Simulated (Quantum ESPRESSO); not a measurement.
# Atoms in CaO

Lime (CaO), cubic, space group Fm3̄m (No. 225), a = 4.767 Å. This is the relaxed structure, by PBEsol in Quantum ESPRESSO.

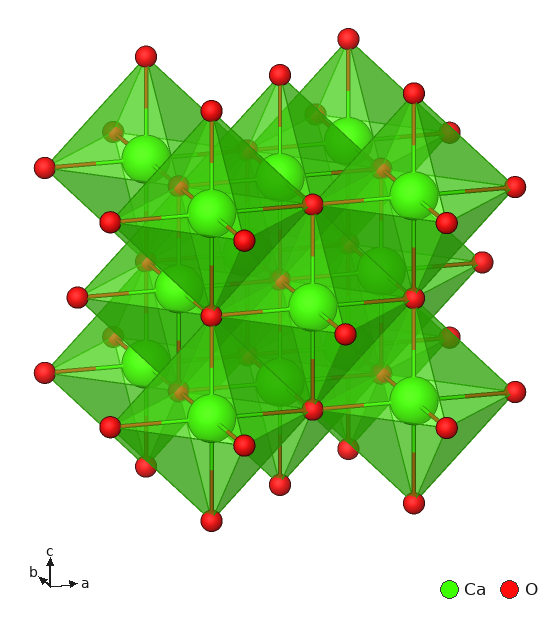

The Ca atoms sit inside the shaded polyhedra. Thin lines mark the conventional cell. Atoms beyond the cell are drawn where they complete the neighbours of those inside.

Each Ca has six O neighbours, 2.38 Å away, at the corners of a regular octahedron. The CaO₆ octahedra share edges and corners with one another. Each O is bound to six Ca. Taken together, the bonds run through the whole crystal in three dimensions.

The conventional cell holds 4 formula units in 108.3 Å³, which makes a density of 3.44 g/cm³.

Run time: 8.2 s on 4 MPI ranks of Arm Neoverse V1, shared host (Quantum ESPRESSO's pw.x, cell relaxation, PBEsol, CaO, 2 atoms, k-mesh 6×6×6, cutoff 612.3 eV).

[This study's Quantum ESPRESSO runs used version 7.5.]
